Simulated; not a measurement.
# Au: electron–phonon coupling and the meshes behind it

Gold (Au) in the cubic space group Fm3̄m, a = 4.159 Å. Computed with PBE. λ is the coupling constant of electrons and phonons, and the mesh of the coupling is the one on which the scattering of electrons was summed.

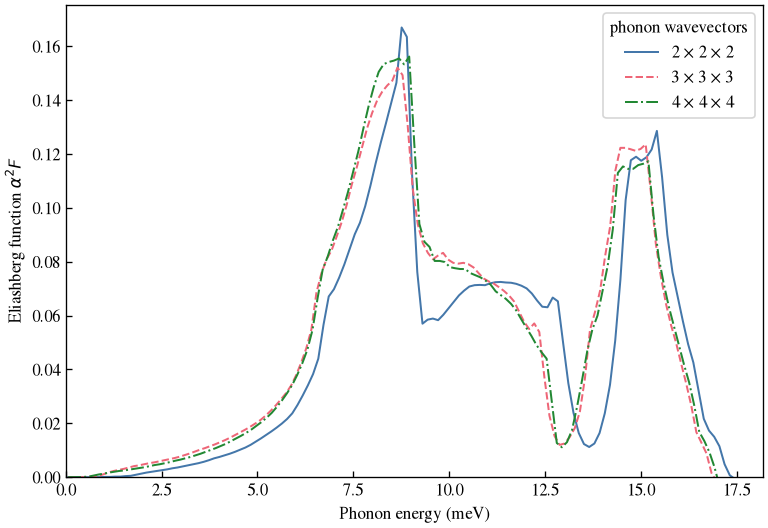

| phonon wavevectors | k-points | mesh of the coupling | λ | resistivity at 300 K (μΩ cm) |
| --- | --- | --- | --- | --- |
| 2 × 2 × 2 | 6 × 6 × 6 | 12 × 12 × 12 | 0.168 | 2.63 |
| 3 × 3 × 3 | 9 × 9 × 9 | 16 × 16 × 16 | 0.199 | 2.98 |
| 4 × 4 × 4 | 16 × 16 × 16 | 24 × 24 × 24 | 0.199 | 3.00 |

From the coarsest to the finest set of meshes λ goes from 0.168 to 0.199; the last step changes it by 0.1 %. The meshes of electrons and phonons grow together, so the change belongs to both. How far the last value still is from that of endlessly fine meshes can't be read off these runs.

Spin–orbit coupling is left out; with Au in the crystal it can change these values noticeably.

Wall times of the underlying runs (DFPT phonons and electron-phonon coupling, PBE, Au, 1 atom, cutoff 420 eV), all on 4 threads of Arm Neoverse V2, shared host:

| k-mesh | q-mesh | dense mesh | wall time |
| --- | --- | --- | --- |
| 6×6×6 | 2×2×2 | 12×12×12 | 6.9 s |
| 9×9×9 | 3×3×3 | 16×16×16 | 45 s |
| 16×16×16 | 4×4×4 | 24×24×24 | 3 min |
